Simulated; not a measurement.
**FH2IO2Zr: a spread of methods and bases**

Aim: run FH2IO2Zr under a spread of inputs, and see what each costs and gives.

Program: an electronic-structure code, Gaussian basis. Level of theory: the settings change from run to run. These are calculated values, not measurements.

## 1. The molecule

An earlier PBE0-D4 in a triple-zeta def2 set relaxation fixed the geometry. Zr, I take a core potential in def2 sets; no spin-orbit term is included.

SMILES `[OH][Zr]([OH])([F])[I]`, 7 atoms, charge 0, spin multiplicity 1.

Atoms are counted from 1 here; the program's logs count them from 0.

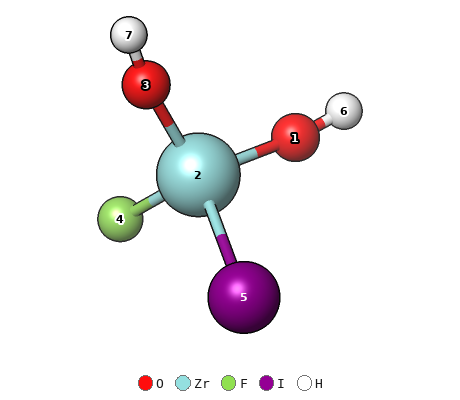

The geometry (oxygen red, zirconium light teal, fluorine green, iodine purple, hydrogen white); atoms are numbered from 1 in the order of the file.

## 2. RPBE/def2-TZVPD

This run has charge +1, multiplicity 2, coordinates scaled by 1.12, density fitting with def2-universal-jkfit.

Input file in.yaml:

```yaml
crystal:
  periodic: [false, false, false]
  atoms:
    - {symbol: O, position_ang: [0.290353, 1.255343, 1.385773]}
    - {symbol: Zr, position_ang: [-0.047452, -0.457089, 0.173659]}
    - {symbol: O, position_ang: [0.496533, -0.085012, -1.846674]}
    - {symbol: F, position_ang: [1.143165, -2.061072, 0.914492]}
    - {symbol: I, position_ang: [-3.028863, -1.209137, 0.295460]}
    - {symbol: H, position_ang: [0.459275, 2.204741, 1.843286]}
    - {symbol: H, position_ang: [0.755643, 0.275842, -2.817178]}
basis:
  gaussian: {orbitals: def2-TZVPD, fitting: {mean_field: def2-universal-jkfit}}
total_charge: 1
magnetization: {spin_polarized: true, initial_magnetization: 1}
hamiltonian: {xc: {name: RPBE}}
output: {forces: true}
```

Launch:

```bash
$ dft run in.yaml --threads 4 --pin off --events-out ev --progress --plain --max-ram 10444MiB
```

The program printed:

```text
Functional definition: RPBE
  name "RPBE"
  cite "Hammer, Hansen & Nørskov, Phys. Rev. B 59, 7413 (1999) doi:10.1103/PhysRevB.59.7413"
  cite "Perdew, Burke & Ernzerhof, Phys. Rev. Lett. 77, 3865 (1996) doi:10.1103/PhysRevLett.77.3865"
  parameter kappa = 0.804
  parameter beta = 0.06672455060314922
  exchange = rpbe_x(kappa = kappa, mu = beta*pi^2/3)
  correlation = pbe_c(beta = beta)
740 factors; integrals over basis functions are off by at most 1.6e0 eV
mean field evaluation 1: about -16189.8351 eV, gradient 1.0e2 eV
mean field evaluation 2: about -15470.6130 eV, gradient 3.2e2 eV
mean field evaluation 4: about -16017.3343 eV, gradient 2.3e2 eV
mean field evaluation 8: about -16201.6668 eV, gradient 8.1e1 eV
mean field evaluation 16: about -16226.9969 eV, gradient 8.1e-2 eV
mean field evaluation 32: about -16223.3966 eV, gradient 1.7e1 eV
mean field evaluation 64: about -16227.0461 eV, gradient 1.0e-1 eV
mean field -16227.06691032 eV, -596.3337098534 hartree, gradient 8.7e-6 eV, S^2 0.756711; 10 other end points of the search recorded, 0 dependent functions left out
the calculation of the forces begins
reference -16227.06697728 eV, -596.3337123140 hartree; 32, 31 occupied and 205, 206 virtual orbitals, 740 factors
Total energy: -16227.06697728 eV, -596.3337123140 hartree
Atom 0 at     0.290353     1.255343     1.385773 Å, force    -0.338291    -0.255967    -0.619584 eV/Å
Atom 1 at    -0.047452    -0.457089     0.173659 Å, force     3.590575     0.985506    -0.177096 eV/Å
Atom 2 at     0.496533    -0.085012    -1.846674 Å, force    -0.415872     0.251099     0.579151 eV/Å
Atom 3 at     1.143165    -2.061072     0.914492 Å, force    -2.282673     2.863548    -1.332801 eV/Å
Atom 4 at    -3.028863    -1.209137     0.295460 Å, force     0.740007     0.211024    -0.040373 eV/Å
Atom 5 at     0.459275     2.204741     1.843286 Å, force    -0.497783    -2.998847    -1.558671 eV/Å
Atom 6 at     0.755643     0.275842    -2.817178 Å, force    -0.795962    -1.056363     3.149373 eV/Å
Dipole moment:    -0.142370     0.745323    -0.317124 e Å
```

It took 27 s on 4 threads of Arm Neoverse V1, shared host; peak memory 0.52 GiB.

Largest force 3.897 eV/Å, ⟨S²⟩ 0.757.

## 3. PBE-QIDH/x2c-TZVPPall

This run has charge +1, multiplicity 2, a grid of angular degree 23.

Input file in.yaml:

```yaml
crystal:
  periodic: [false, false, false]
  atoms:
    - {symbol: O, position_ang: [0.259244, 1.120842, 1.237297]}
    - {symbol: Zr, position_ang: [-0.042368, -0.408115, 0.155052]}
    - {symbol: O, position_ang: [0.443333, -0.075903, -1.648816]}
    - {symbol: F, position_ang: [1.020683, -1.840243, 0.816510]}
    - {symbol: I, position_ang: [-2.704342, -1.079587, 0.263804]}
    - {symbol: H, position_ang: [0.410067, 1.968519, 1.645791]}
    - {symbol: H, position_ang: [0.674681, 0.246288, -2.515338]}
basis:
  gaussian: {orbitals: x2c-TZVPPall, final_grid: {core_spheres: 8, valence_spheres: 7, degree: 23}}
total_charge: 1
magnetization: {spin_polarized: true, initial_magnetization: 1}
hamiltonian: {xc: {name: PBE-QIDH}}
output: {forces: true}
```

Launched as before.

The program printed:

```text
Functional definition: PBE-QIDH
  name "PBE-QIDH"
  cite "Brémond, Sancho-García, Pérez-Jiménez & Adamo, J. Chem. Phys. 141, 031101 (2014) doi:10.1063/1.4890314"
  cite "Perdew, Burke & Ernzerhof, Phys. Rev. Lett. 77, 3865 (1996) doi:10.1103/PhysRevLett.77.3865"
  parameter a = 3^(-1/3)
  parameter c = 1/3
  exchange = (1 - a)*pbe_x + a*exact_x
  correlation = (1 - c)*pbe_c + c*(mp2_os + mp2_ss)
1951 factors; integrals over basis functions are off by at most 9.3e-4 eV
mean field evaluation 1: about -298312.9544 eV, gradient 7.1e1 eV
mean field evaluation 2: about -298312.9586 eV, gradient 7.1e1 eV
mean field evaluation 4: about -298328.6594 eV, gradient 1.5e1 eV
mean field evaluation 8: about -298329.6150 eV, gradient 6.2e-1 eV
mean field evaluation 16: about -298329.6170 eV, gradient 5.5e-3 eV
mean field evaluation 32: about -298329.6023 eV, gradient 1.2e-1 eV
mean field evaluation 64: about -298310.4186 eV, gradient 4.5e1 eV
mean field -298329.61702774 eV, -10963.4112106921 hartree, gradient 2.3e-6 eV, S^2 0.756325; 5 other end points of the search recorded, 0 dependent functions left out
35 core orbitals not correlated: weight in the atoms' cores, before any rotation towards them, 1.000 or more for the frozen orbitals, at most 0.000 for the correlated occupied ones
reference -298329.61704859 eV, -10963.4112114584 hartree; 25, 24 occupied and 200, 201 virtual orbitals, 1951 factors
second order -47.55074570 eV of doubles, -0.00000000 eV of singles
the calculation of the forces begins
Total energy: -298345.46729716 eV, -10963.9936973496 hartree
Relativity: scalar
Atom 0 at     0.259244     1.120842     1.237297 Å, force    -0.683029    -0.960745    -0.529374 eV/Å
Atom 1 at    -0.042368    -0.408115     0.155052 Å, force     3.741250     0.916449    -0.141632 eV/Å
Atom 2 at     0.443333    -0.075903    -1.648816 Å, force    -0.778825    -0.336442     0.974439 eV/Å
Atom 3 at     1.020683    -1.840243     0.816510 Å, force    -0.793360     0.725774    -0.351454 eV/Å
Atom 4 at    -2.704342    -1.079587     0.263804 Å, force    -1.747870    -0.396421     0.052881 eV/Å
Atom 5 at     0.410067     1.968519     1.645791 Å, force     0.131862     0.019779    -0.017297 eV/Å
Atom 6 at     0.674681     0.246288    -2.515338 Å, force     0.129972     0.031605     0.012436 eV/Å
Dipole moment:    -0.482952     0.524618    -0.247138 e Å
```

Run time: 1.9 min. Hardware: 4 threads of Arm Neoverse V1, shared host; peak memory 1.9 GiB.

Largest force 3.854 eV/Å, ⟨S²⟩ 0.756.

## 4. SVWN5/x2c-TZVPPall

Set apart from the defaults: high accuracy.

Edit in.yaml of step 3 so:

```diff
@@ -11,6 +11,5 @@
 basis:
-  gaussian: {orbitals: x2c-TZVPPall, final_grid: {core_spheres: 8, valence_spheres: 7, degree: 23}}
-total_charge: 1
-magnetization: {spin_polarized: true, initial_magnetization: 1}
-hamiltonian: {xc: {name: PBE-QIDH}}
+  gaussian: {orbitals: x2c-TZVPPall}
+hamiltonian: {xc: {name: SVWN5}}
+accuracy: high
 output: {forces: true}
```

The command is unchanged.

The program printed:

```text
Functional definition: SVWN5
  name "SVWN5"
  cite "Dirac, Proc. Camb. Phil. Soc. 26, 376 (1930) doi:10.1017/S0305004100016108"
  cite "Slater, Phys. Rev. 81, 385 (1951) doi:10.1103/PhysRev.81.385"
  cite "Vosko, Wilk & Nusair, Can. J. Phys. 58, 1200 (1980) doi:10.1139/p80-159"
  exchange = slater_x
  correlation = vwn5_c
4228 factors; integrals over basis functions are off by at most 5.2e-8 eV
mean field evaluation 1: about -298049.1906 eV, gradient 1.0e2 eV
mean field evaluation 2: about -297886.5869 eV, gradient 2.8e2 eV
mean field evaluation 4: about -298062.0724 eV, gradient 3.9e1 eV
mean field evaluation 8: about -298065.6459 eV, gradient 7.4e-1 eV
mean field evaluation 16: about -298065.6418 eV, gradient 1.5e-3 eV
mean field -298065.64180706 eV, -10953.7103002611 hartree, gradient 1.8e-8 eV, S^2 0.000000; 0 other end points of the search recorded, 0 dependent functions left out
the calculation of the forces begins
reference -298065.64181325 eV, -10953.7103004884 hartree; 60, 60 occupied and 200, 200 virtual orbitals, 4228 factors
Total energy: -298065.64181325 eV, -10953.7103004884 hartree
Relativity: scalar
Atom 0 at     0.259244     1.120842     1.237297 Å, force    -0.148687    -0.783476    -0.423462 eV/Å
Atom 1 at    -0.042368    -0.408115     0.155052 Å, force    -0.028876    -0.068327     0.026397 eV/Å
Atom 2 at     0.443333    -0.075903    -1.648816 Å, force    -0.228409    -0.264409     0.832313 eV/Å
Atom 3 at     1.020683    -1.840243     0.816510 Å, force    -0.181972     0.249788    -0.115153 eV/Å
Atom 4 at    -2.704342    -1.079587     0.263804 Å, force     0.333035     0.088487    -0.015455 eV/Å
Atom 5 at     0.410067     1.968519     1.645791 Å, force     0.101022     0.561249     0.265320 eV/Å
Atom 6 at     0.674681     0.246288    -2.515338 Å, force     0.153887     0.216689    -0.569961 eV/Å
Dipole moment:     0.330038     0.663282    -0.252857 e Å
```

Run time: 19 s. Hardware: 4 threads of Arm Neoverse V1, shared host; peak memory 1.6 GiB.

Largest force 0.903 eV/Å, dipole 3.76 D.

## 5. PBE/def2-mTZVP

This run has atoms shaken by 0.08 Å.

Input file in.yaml:

```yaml
crystal:
  periodic: [false, false, false]
  atoms:
    - {symbol: O, position_ang: [0.267724, 1.105086, 1.351161]}
    - {symbol: Zr, position_ang: [-0.004816, -0.603418, 0.106258]}
    - {symbol: O, position_ang: [0.399052, -0.139128, -1.631427]}
    - {symbol: F, position_ang: [0.963910, -1.836127, 0.812872]}
    - {symbol: I, position_ang: [-2.618559, -1.188538, 0.174990]}
    - {symbol: H, position_ang: [0.587836, 1.938565, 1.747360]}
    - {symbol: H, position_ang: [0.752097, 0.317473, -2.446533]}
basis:
  gaussian: {orbitals: def2-mTZVP}
hamiltonian: {xc: {name: PBE}}
output: {forces: true}
```

Launched as before.

The program printed:

```text
Functional definition: PBE
  name "PBE"
  cite "Perdew, Burke & Ernzerhof, Phys. Rev. Lett. 77, 3865 (1996) doi:10.1103/PhysRevLett.77.3865"
  parent pbe
  parameter kappa = 0.804
  parameter beta = 0.06672455060314922
  exchange = pbe_x(kappa = kappa, mu = beta*pi^2/3)
  correlation = pbe_c(beta = beta)
1169 factors; their error is unknown
mean field evaluation 1: about -16207.7058 eV, gradient 1.0e2 eV
mean field evaluation 2: about -15979.1858 eV, gradient 2.9e2 eV
mean field evaluation 4: about -16222.0152 eV, gradient 3.7e1 eV
mean field evaluation 8: about -16224.8552 eV, gradient 7.7e-1 eV
mean field evaluation 16: about -16224.8459 eV, gradient 3.2e-4 eV
mean field -16224.84593716 eV, -596.2520905950 hartree, gradient 7.0e-5 eV, S^2 0.000000; 0 other end points of the search recorded, 0 dependent functions left out
the calculation of the forces begins
reference -16224.84600701 eV, -596.2520931622 hartree; 32, 32 occupied and 110, 110 virtual orbitals, 1169 factors
Total energy: -16224.84600701 eV, -596.2520931622 hartree
Atom 0 at     0.267724     1.105086     1.351161 Å, force    -0.303242    -1.933509    -1.255065 eV/Å
Atom 1 at    -0.004816    -0.603418     0.106258 Å, force    -4.112817     8.376653     1.161402 eV/Å
Atom 2 at     0.399052    -0.139128    -1.631427 Å, force     1.315006     0.981395    -3.650449 eV/Å
Atom 3 at     0.963910    -1.836127     0.812872 Å, force     4.639742    -5.972450     2.973746 eV/Å
Atom 4 at    -2.618559    -1.188538     0.174990 Å, force    -1.005329    -0.387367     0.024754 eV/Å
Atom 5 at     0.587836     1.938565     1.747360 Å, force    -0.068689    -0.416520    -0.342540 eV/Å
Atom 6 at     0.752097     0.317473    -2.446533 Å, force    -0.464671    -0.648201     1.088152 eV/Å
Dipole moment:     0.497632     0.246349    -0.422285 e Å
```

Wall time 1.6 s (4 threads of Arm Neoverse V1, shared host).

Largest force 9.404 eV/Å, dipole 3.35 D.

(Part 1 of 2 ends here.)
